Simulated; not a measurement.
# Geometry relaxation, with input and output: AlN₃H₈

System: AlN₃H₈.
Method: RKS PBE0-D4/def2-SVP.

The input holds or restrains some coordinates. Forces given for the steps count only the free coordinates. Figures and captions count atoms from 1; the log counts them from 0 in places.

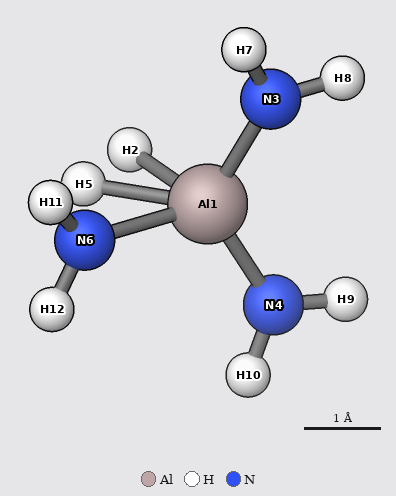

The starting structure (ball-and-stick view, seen at a tilt; atoms are numbered from 1 in the order of the input). Sticks mark near contacts.

### The input
```yaml
crystal:
  periodic: [false, false, false]
  atoms:
    - {symbol: Al, position_ang: [-0.083200, 0.112500, 0.147400]}
    - {symbol: H, position_ang: [0.878900, -0.906100, 1.241800]}
    - {symbol: N, position_ang: [0.601200, 1.749100, 0.319000]}
    - {symbol: N, position_ang: [-1.780500, -0.275500, 0.528100]}
    - {symbol: H, position_ang: [1.041200, -1.202000, 0.217800]}
    - {symbol: N, position_ang: [0.685200, -0.928600, -1.194600]}
    - {symbol: H, position_ang: [1.439400, 2.130500, -0.095500]}
    - {symbol: H, position_ang: [0.193600, 2.467600, 0.899900]}
    - {symbol: H, position_ang: [-2.366000, 0.297000, 1.118600]}
    - {symbol: H, position_ang: [-2.325800, -1.075500, 0.241200]}
    - {symbol: H, position_ang: [1.476800, -0.658000, -1.765600]}
    - {symbol: H, position_ang: [0.239300, -1.711200, -1.658000]}
basis:
  gaussian: {orbitals: def2-SVP}
hamiltonian: {xc: pbe0, dispersion: d4}
relax: {f_tol: 0.04, max_steps: 150, escape_saddle: false, constraints: [{distance: [0, 5]}, {distance: [1, 4]}, {distance: [0, 1]}, {distance: [4, 5]}]}
```

Hardware: 4 threads of Arm Neoverse V1, 23 GiB of memory available, shared host.

Launched with:
```bash
dft run in.yaml --threads 4 --pin off --events-out ev --progress --plain --max-ram 9574MiB
```

### The program's output
```
Functional definition: PBE0
  name "PBE0"
  cite "Adamo & Barone, J. Chem. Phys. 110, 6158 (1999) doi:10.1063/1.478522"
  cite "Perdew, Burke & Ernzerhof, Phys. Rev. Lett. 77, 3865 (1996) doi:10.1103/PhysRevLett.77.3865"
  parent pbe
  parameter a = 0.25
  parameter kappa = 0.804
  parameter beta = 0.06672455060314922
  exchange = (1 - a)*pbe_x(kappa = kappa, mu = beta*pi^2/3) + a*exact_x
  correlation = pbe_c(beta = beta)
1083 factors; integrals over basis functions are off by at most 3.3e-4 eV
mean field evaluation 1: about -11169.4889 eV, gradient 8.7e1 eV
mean field evaluation 2: about -11153.1677 eV, gradient 1.2e2 eV
mean field evaluation 4: about -11184.4554 eV, gradient 4.0e0 eV
mean field evaluation 8: about -11184.5088 eV, gradient 1.7e-2 eV
mean field -11184.50880105 eV, -411.0231173062 hartree, gradient 9.8e-6 eV, S^2 0.000000; 0 other end points of the search recorded, 0 dependent functions left out
the calculation of the forces begins
reference -11184.50883295 eV, -411.0231184785 hartree; 21, 21 occupied and 79, 79 virtual orbitals, 1083 factors
relax step   1: F+E_penalty+E_count = -11184.68114374 eV  Δ(F+E_penalty+E_count) = +0.000e0 eV  max|allowed force component| = 5.600e-1 eV/Å  Δτ_max = 0.0000 Å  (25 SCF iters, accepted)
  distance Al 0 - N 5 held at 1.864213 Å   reaction = -4.5616e-1 eV/Å
  distance H 1 - H 4 held at 1.078181 Å   reaction = +1.2821e0 eV/Å
  distance Al 0 - H 1 held at 1.777890 Å   reaction = -5.9927e-1 eV/Å
  distance H 4 - N 5 held at 1.482011 Å   reaction = +3.1746e-1 eV/Å
these checks for a lower state are left out or cut short: starts, cluster_reference, orbital_swaps, neighbouring_geometries, increment
1083 factors; integrals over basis functions are off by at most 3.5e-4 eV
mean field evaluation 16: about -11184.5117 eV, gradient 3.6e0 eV
mean field -11184.56423864 eV, -411.0251546000 hartree, gradient 6.3e-5 eV, S^2 0.000000; 0 other end points of the search recorded, 0 dependent functions left out
[... from here on the field's lines of each further geometry are left out, up to the last ...]
relax step   2: F+E_penalty+E_count = -11184.73650777 eV  Δ(F+E_penalty+E_count) = -5.536e-2 eV  max|allowed force component| = 1.419e-1 eV/Å  Δτ_max = 0.0954 Å  (24 SCF iters, accepted)
relax step   3: F+E_penalty+E_count = -11184.74468043 eV  Δ(F+E_penalty+E_count) = -8.173e-3 eV  max|allowed force component| = 1.138e-1 eV/Å  Δτ_max = 0.0305 Å  (24 SCF iters, accepted)
relax step   4: F+E_penalty+E_count = -11184.74806785 eV  Δ(F+E_penalty+E_count) = -3.387e-3 eV  max|allowed force component| = 1.234e-1 eV/Å  Δτ_max = 0.2000 Å  (28 SCF iters, accepted)
relax step   5: F+E_penalty+E_count = -11184.76276616 eV  Δ(F+E_penalty+E_count) = -1.470e-2 eV  max|allowed force component| = 2.393e-1 eV/Å  Δτ_max = 0.2000 Å  (27 SCF iters, accepted)
relax step   6: F+E_penalty+E_count = -11184.73044180 eV  Δ(F+E_penalty+E_count) = +3.232e-2 eV  max|allowed force component| = 1.086e0 eV/Å  Δτ_max = 0.1974 Å  (26 SCF iters, rejected (line search))
relax step   7: F+E_penalty+E_count = -11184.78114527 eV  Δ(F+E_penalty+E_count) = -1.838e-2 eV  max|allowed force component| = 1.230e-1 eV/Å  Δτ_max = 0.0987 Å  (26 SCF iters, accepted)
relax step   8: F+E_penalty+E_count = -11184.79562281 eV  Δ(F+E_penalty+E_count) = -1.448e-2 eV  max|allowed force component| = 2.579e-1 eV/Å  Δτ_max = 0.0975 Å  (26 SCF iters, accepted)
relax step   9: F+E_penalty+E_count = -11184.81688797 eV  Δ(F+E_penalty+E_count) = -2.127e-2 eV  max|allowed force component| = 1.688e-1 eV/Å  Δτ_max = 0.1500 Å  (27 SCF iters, accepted)
relax step  10: F+E_penalty+E_count = -11184.82637748 eV  Δ(F+E_penalty+E_count) = -9.490e-3 eV  max|allowed force component| = 8.922e-2 eV/Å  Δτ_max = 0.2000 Å  (28 SCF iters, accepted)
relax step  11: F+E_penalty+E_count = -11184.82987308 eV  Δ(F+E_penalty+E_count) = -3.496e-3 eV  max|allowed force component| = 6.184e-2 eV/Å  Δτ_max = 0.0699 Å  (24 SCF iters, accepted)
relax step  12: F+E_penalty+E_count = -11184.83182495 eV  Δ(F+E_penalty+E_count) = -1.952e-3 eV  max|allowed force component| = 4.149e-2 eV/Å  Δτ_max = 0.0419 Å  (24 SCF iters, accepted)
the calculation of the forces begins
reference -11184.66005083 eV, -411.0286756331 hartree; 21, 21 occupied and 79, 79 virtual orbitals, 1083 factors
relax step  13: F+E_penalty+E_count = -11184.83221790 eV  Δ(F+E_penalty+E_count) = -3.929e-4 eV  max|allowed force component| = 1.555e-2 eV/Å  Δτ_max = 0.0257 Å  (24 SCF iters, accepted)
  distance Al 0 - N 5 held at 1.864213 Å   reaction = -5.9068e-1 eV/Å
  distance H 1 - H 4 held at 1.078181 Å   reaction = +9.9105e-1 eV/Å
  distance Al 0 - H 1 held at 1.777890 Å   reaction = -4.7740e-1 eV/Å
  distance H 4 - N 5 held at 1.482011 Å   reaction = +6.5633e-1 eV/Å
1083 factors; integrals over basis functions are off by at most 5.7e-4 eV
mean field evaluation 96: about -11184.6372 eV, gradient 1.0e0 eV
```

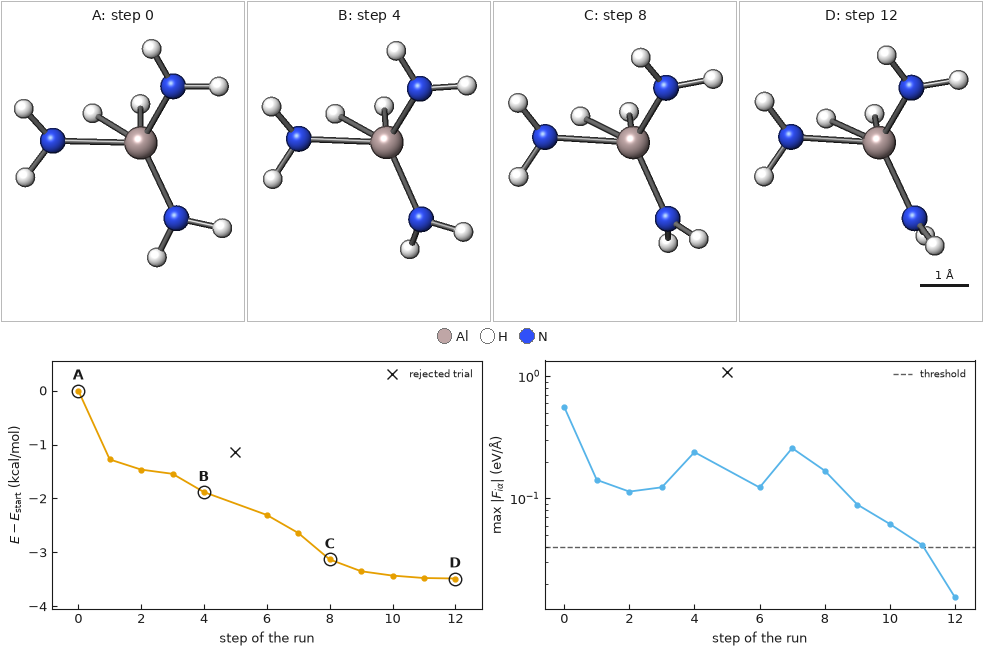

Frames of the restrained relaxation (ball-and-stick view, seen at a tilt) above the curves, on which the letters mark them (the first geometry is step 0 here and step 1 in the log).

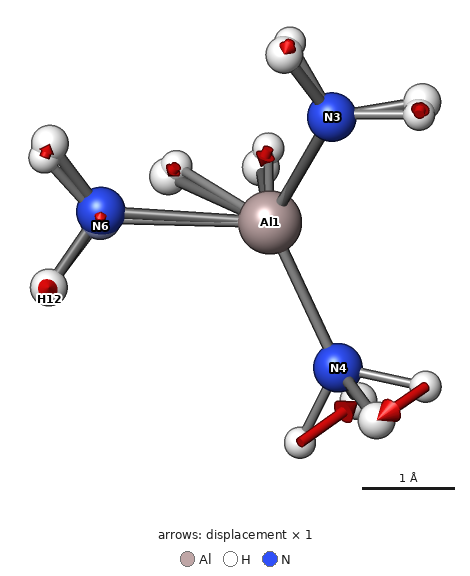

Start (faint) and end (solid) with the displacements as red arrows, at true length (ball-and-stick view, seen at a tilt). The two geometries are laid on each other by the best rigid fit. After 12 geometry steps the energy has fallen by 3.48 kcal/mol. The largest force component goes from 0.56 to 0.016 eV/Å. The line search rejected the trial step at point 5 (counted from 0) and went back. The largest move after the best rigid fit is that of H10, 0.95 Å. Largest moves by element: H 0.95 Å, N 0.10 Å, Al 0.02 Å. Distances before and after: Al1–H5 1.731 → 1.809 Å, Al1–N4 1.782 → 1.787 Å, N6–H11 1.013 → 1.017 Å. Among the angles that change: H2–Al1–N3 105.0° → 114.8°, N3–Al1–H5 116.4° → 122.5°, H2–Al1–N4 105.0° → 99.6°. (Atoms are counted from 1 in the order of the input.)

```
mean field -11184.66001899 eV, -411.0286744630 hartree, gradient 5.7e-5 eV, S^2 0.000000; 1 other end points of the search recorded, 0 dependent functions left out
the calculation of the forces begins
reference -11184.66005083 eV, -411.0286756331 hartree; 21, 21 occupied and 79, 79 virtual orbitals, 1083 factors
Total energy: -11184.83224974 eV, -411.0350038262 hartree
Atom 0 at    -0.077046     0.100246     0.168749 Å, force    -0.470865     0.632467     0.166554 eV/Å
Atom 1 at     0.735644    -1.115481     1.179905 Å, force     0.443870    -0.560065    -0.665518 eV/Å
Atom 2 at     0.573715     1.754177     0.320868 Å, force     0.014579     0.012373    -0.007078 eV/Å
Atom 3 at    -1.780254    -0.291714     0.542137 Å, force     0.004946    -0.009840    -0.006570 eV/Å
Atom 4 at     0.984099    -1.365197     0.160893 Å, force    -0.335943     0.456634     0.329493 eV/Å
Atom 5 at     0.746765    -0.849143    -1.207946 Å, force     0.350580    -0.539425     0.168065 eV/Å
Atom 6 at     1.327456     2.151918    -0.226712 Å, force    -0.000331    -0.005400     0.001228 eV/Å
Atom 7 at     0.334691     2.385467     1.076465 Å, force    -0.005510     0.007241     0.002631 eV/Å
Atom 8 at    -2.564421     0.314568     0.331641 Å, force     0.002301    -0.003254     0.001597 eV/Å
Atom 9 at    -2.081335    -1.044845     1.148510 Å, force    -0.008318    -0.002489     0.003033 eV/Å
Atom 10 at     1.587789    -0.554723    -1.698405 Å, force    -0.001309     0.006106     0.001756 eV/Å
Atom 11 at     0.212997    -1.485472    -1.796004 Å, force     0.006001     0.005651     0.004810 eV/Å
Dipole moment:     0.133975    -0.080897    -0.274490 e Å
```

### Trajectory as extended XYZ (Å, eV, eV/Å), 9 of the 13 frames kept, from step=1 to step=13
```
12
Properties=species:S:1:pos:R:3:forces:R:3 step=1 energy=-11184.68114
Al   -0.0832    0.1125    0.1474   -0.6735   0.7888  -0.0334
H     0.8789   -0.9061    1.2418    0.4698  -0.6657  -1.0917
N     0.6012    1.7491    0.3190   -0.1175   0.1269  -0.0286
N    -1.7805   -0.2755    0.5281   -0.0996   0.1292  -0.0368
H     1.0412   -1.2020    0.2178    0.2067  -0.1496   0.9256
N     0.6852   -0.9286   -1.1946    0.2711  -0.2987   0.2141
H     1.4394    2.1305   -0.0955    0.1243  -0.1028  -0.1181
H     0.1936    2.4676    0.8999   -0.1291   0.0879   0.1280
H    -2.3660    0.2970    1.1186   -0.0608   0.1624   0.1269
H    -2.3258   -1.0755    0.2412    0.0685  -0.1552  -0.1120
H     1.4768   -0.6580   -1.7656    0.1848   0.2202  -0.0067
H     0.2393   -1.7112   -1.6580   -0.2447  -0.1435   0.0329
12
Properties=species:S:1:pos:R:3:forces:R:3 step=3 energy=-11184.74468
Al   -0.0691    0.0995    0.1807   -0.5012   0.5895  -0.0078
H     0.9145   -0.9514    1.2243    0.5459  -0.7158  -0.7086
N     0.5667    1.7637    0.2979   -0.0075   0.1138   0.0218
N    -1.7915   -0.2413    0.5045   -0.1126   0.0207   0.0265
H     1.1175   -1.2925    0.2219   -0.3984   0.5256   0.5613
N     0.7023   -0.9442   -1.1575    0.4520  -0.5320  -0.0162
H     1.4371    2.1126   -0.0864   -0.0191  -0.0700   0.0167
H     0.1567    2.4846    0.8810    0.0055  -0.0198  -0.0110
H    -2.3802    0.3374    1.0931    0.0180  -0.0090  -0.0141
H    -2.3054   -1.0780    0.2531    0.0768   0.0145   0.0138
H     1.4537   -0.6115   -1.7605   -0.0475   0.0254   0.0601
H     0.1980   -1.6791   -1.6520   -0.0119   0.0571   0.0576
12
Properties=species:S:1:pos:R:3:forces:R:3 step=4 energy=-11184.74807
Al   -0.0642    0.0985    0.1868   -0.6079   0.6141   0.0197
H     0.9288   -0.9623    1.2114    0.5139  -0.6861  -0.6920
N     0.5725    1.7638    0.2963   -0.0917   0.0471   0.0345
N    -1.7916   -0.2507    0.4950   -0.0112   0.1234   0.0450
H     1.1233   -1.2942    0.2042   -0.4018   0.4856   0.4659
N     0.6918   -0.9357   -1.1675    0.4620  -0.4635   0.2087
H     1.5072    2.0554    0.0416    0.0478   0.0021  -0.0216
H     0.1221    2.5159    0.8051    0.0124  -0.0286   0.0104
H    -2.4353    0.3896    0.9473    0.0589  -0.0305  -0.0098
H    -2.2334   -1.1582    0.4216    0.0043  -0.0456   0.0001
H     1.4207   -0.5762   -1.7791    0.0196  -0.0050  -0.0360
H     0.1582   -1.6462   -1.6626   -0.0063  -0.0132  -0.0248
12
Properties=species:S:1:pos:R:3:forces:R:3 step=5 energy=-11184.76277
Al   -0.0706    0.0991    0.1634   -0.5625   0.7645   0.0574
H     0.8626   -0.9832    1.2211    0.5013  -0.7382  -0.7334
N     0.5432    1.7747    0.2923    0.1040   0.0066  -0.0353
N    -1.7998   -0.2443    0.4655    0.1153  -0.2169  -0.0449
H     1.0715   -1.3220    0.2191   -0.3323   0.4737   0.5157
N     0.7244   -0.9347   -1.1687    0.3634  -0.5010  -0.0717
H     1.4111    2.1017   -0.1276   -0.2393   0.0152   0.1331
H     0.2009    2.4515    0.9688    0.1430  -0.0564  -0.1081
H    -2.4330    0.4335    0.8687   -0.1030   0.0092   0.0053
H    -2.1860   -1.1796    0.5608   -0.0199   0.1727   0.0528
H     1.4998   -0.6000   -1.7412   -0.0574  -0.0315   0.0916
H     0.1760   -1.5969   -1.7221    0.0874   0.1021   0.1373
12
Properties=species:S:1:pos:R:3:forces:R:3 step=7 energy=-11184.78115
Al   -0.0699    0.1006    0.1635   -0.5603   0.7278   0.0806
H     0.8261   -1.0164    1.2173    0.5128  -0.7049  -0.7134
N     0.5459    1.7745    0.3002    0.0113  -0.0710  -0.0114
N    -1.7955   -0.2560    0.4703    0.0299  -0.0894   0.0212
H     1.0516   -1.3371    0.2129   -0.3595   0.4800   0.4839
N     0.7338   -0.9203   -1.1733    0.4006  -0.4377   0.0573
H     1.3607    2.1290   -0.1898   -0.1022   0.0407   0.0658
H     0.2526    2.4325    1.0149    0.0966  -0.0249  -0.0653
H    -2.4563    0.4456    0.7851   -0.0178  -0.0500  -0.0522
H    -2.1652   -1.1831    0.6572   -0.0156   0.1230   0.0429
H     1.5278   -0.5965   -1.7231   -0.0142  -0.0183   0.0390
H     0.1886   -1.5729   -1.7353    0.0184   0.0246   0.0514
12
Properties=species:S:1:pos:R:3:forces:R:3 step=9 energy=-11184.81689
Al   -0.0741    0.0952    0.1716   -0.4396   0.6555   0.1414
H     0.7704   -1.0819    1.2022    0.5103  -0.6144  -0.6712
N     0.5636    1.7566    0.3251    0.0253   0.0063  -0.0420
N    -1.7866   -0.2794    0.5087   -0.1462   0.0677   0.0460
H     1.0297   -1.3528    0.1913   -0.4332   0.4644   0.3913
N     0.7506   -0.8811   -1.1856    0.4160  -0.4669   0.1197
H     1.2709    2.1691   -0.2737   -0.0512  -0.0155   0.0479
H     0.3452    2.3925    1.0837    0.0210  -0.0214  -0.0241
H    -2.5085    0.4365    0.5448    0.1004  -0.1688  -0.0328
H    -2.1404   -1.1483    0.8946    0.0026   0.0947   0.0078
H     1.5680   -0.5756   -1.7091   -0.0058   0.0089   0.0136
H     0.2113   -1.5312   -1.7533    0.0002  -0.0104   0.0025
12
Properties=species:S:1:pos:R:3:forces:R:3 step=10 energy=-11184.82638
Al   -0.0848    0.0821    0.1913   -0.4035   0.6271   0.0885
H     0.7289   -1.1433    1.1899    0.4353  -0.5302  -0.6618
N     0.5893    1.7272    0.3194   -0.0352   0.0892   0.0767
N    -1.7932   -0.2874    0.5511   -0.0855   0.0272   0.0140
H     0.9961   -1.3684    0.1700   -0.3032   0.4728   0.3010
N     0.7634   -0.8344   -1.1928    0.3424  -0.6003   0.1669
H     1.2659    2.1467   -0.3066    0.0159  -0.0314  -0.0006
H     0.3730    2.3761    1.0665    0.0039   0.0140   0.0095
H    -2.5489    0.3724    0.3951    0.0466  -0.0696   0.0074
H    -2.1329   -1.0804    1.0825    0.0116   0.0278  -0.0049
H     1.5894   -0.5012   -1.6859   -0.0294  -0.0226   0.0358
H     0.2539   -1.4897   -1.7805    0.0010  -0.0039  -0.0326
12
Properties=species:S:1:pos:R:3:forces:R:3 step=11 energy=-11184.82987
Al   -0.0893    0.0974    0.1640   -0.4828   0.6411   0.2569
H     0.7148   -1.1219    1.1777    0.4914  -0.5595  -0.6770
N     0.5842    1.7421    0.3269    0.0117   0.0037  -0.0614
N    -1.7903   -0.2822    0.5624    0.0115   0.0041  -0.0546
H     0.9878   -1.3568    0.1615   -0.3807   0.4410   0.3744
N     0.7540   -0.8414   -1.2082    0.3601  -0.5118   0.1653
H     1.3061    2.1385   -0.2634    0.0013   0.0076   0.0178
H     0.3666    2.3869    1.0773   -0.0150  -0.0161   0.0006
H    -2.5768    0.3224    0.3550    0.0144  -0.0014  -0.0015
H    -2.0979   -1.0607    1.1321    0.0074  -0.0089   0.0066
H     1.5939   -0.5269   -1.6885   -0.0140  -0.0019  -0.0100
H     0.2469   -1.4978   -1.7968   -0.0052   0.0021  -0.0171
12
Properties=species:S:1:pos:R:3:forces:R:3 step=13 energy=-11184.83222
Al   -0.0770    0.1002    0.1687   -0.4709   0.6325   0.1666
H     0.7356   -1.1155    1.1799    0.4439  -0.5601  -0.6655
N     0.5737    1.7542    0.3209    0.0146   0.0124  -0.0071
N    -1.7803   -0.2917    0.5421    0.0049  -0.0098  -0.0066
H     0.9841   -1.3652    0.1609   -0.3359   0.4566   0.3295
N     0.7468   -0.8491   -1.2079    0.3506  -0.5394   0.1681
H     1.3275    2.1519   -0.2267   -0.0003  -0.0054   0.0012
H     0.3347    2.3855    1.0765   -0.0055   0.0072   0.0026
H    -2.5644    0.3146    0.3316    0.0023  -0.0033   0.0016
H    -2.0813   -1.0448    1.1485   -0.0083  -0.0025   0.0030
H     1.5878   -0.5547   -1.6984   -0.0013   0.0061   0.0018
H     0.2130   -1.4855   -1.7960    0.0060   0.0057   0.0048
```

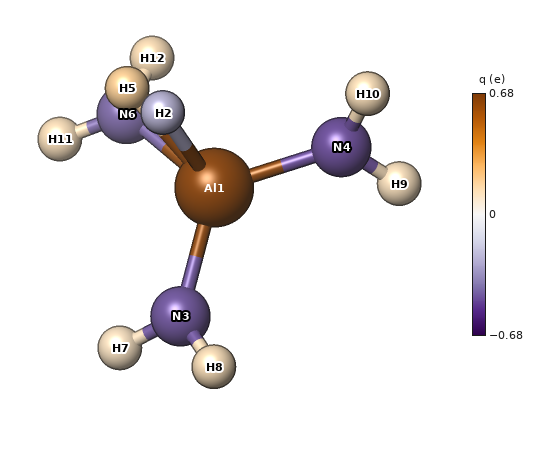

Mulliken charges, as the colour of each atom (ball-and-stick view, seen at a tilt; atoms are numbered from 1 in the order of the input). By element: Al +0.65, H −0.23 to +0.19 and N −0.48 to −0.44 e.

### Results in brief

```json
{"quantity": "outcome", "value": "converged under the restraints of the input"}
{"quantity": "total energy", "value": "−11184.8322 eV"}
{"quantity": "mean-field energy", "value": "−11184.6601 eV"}
{"quantity": "dispersion energy", "value": "−0.1722 eV"}
{"quantity": "SCF solution under orbital rotations", "value": "stable"}
{"quantity": "largest force (length of the vector) at the end, held atoms and coordinates included", "value": "0.977 eV/Å"}
{"quantity": "dipole moment", "value": "1.52 D"}
{"quantity": "wall time", "value": "19 s (CPU time 65 s)"}
{"quantity": "peak memory", "value": "0.21 GiB"}
```
